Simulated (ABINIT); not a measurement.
# Bands of ZnSe along high-symmetry lines

Stilleite (ZnSe), cubic, space group F4̄3m (No. 216), with a = 5.668 Å. These bands were computed with PBE in ABINIT (a plane-wave cutoff of 1306 eV). Dots are the computed points. Zero is the top of the valence band.

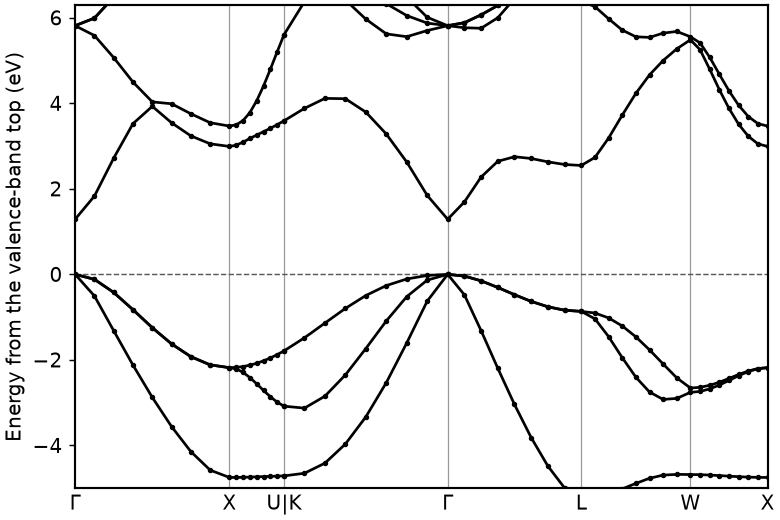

Both band edges lie at Γ on this path. The gap is 1.29 eV and direct on this path, to within 0.01 eV. PBE as a rule gives too small a gap, so the measured one is probably larger. The run leaves out spin–orbit coupling, which splits some of these bands by up to a few tenths of an eV.

Measured cost of this study's runs, whether or not they are used above (ABINIT, PBE, ZnSe, 2 atoms, cutoff 48 Ha), all on 4 MPI ranks of Arm Neoverse V1, shared host:

| run | k-mesh | wall time |
| --- | --- | --- |
| SCF | 6×6×6 | 28 s |
| bands | – | 29 s |

Each time is that of one step. Some steps read the files of earlier runs, which need not all be listed here.
